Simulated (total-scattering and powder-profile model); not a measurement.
# A simulated diffractometer scan of Co₄N

Co₄N (space group Pm3̄m, No. 221), with a = 3.710 Å (computed by DFT). The scan is simulated, not measured: kinematic lines for neutrons of 1.594 Å (nuclear scattering alone), an instrument's peak width, crystallites of 200 nm, a background and counting noise; each point is the mean of three steps.

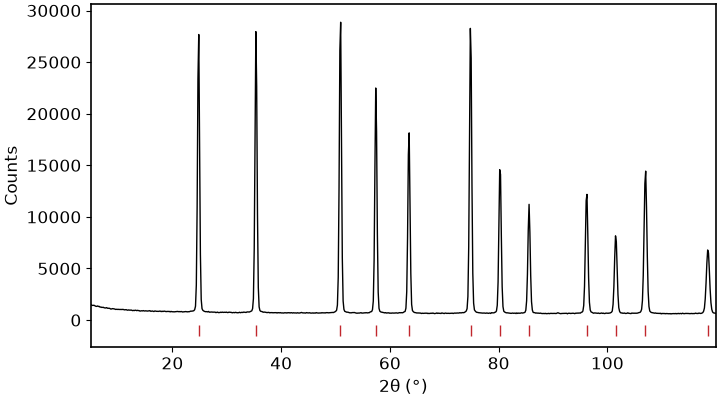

The ticks mark the lines that reach 0.4 % of the strongest; all 12 that reach 3 % of the strongest form maxima of their own. The highest peak, at 50.90°, is (200) with d = 1.855 Å.
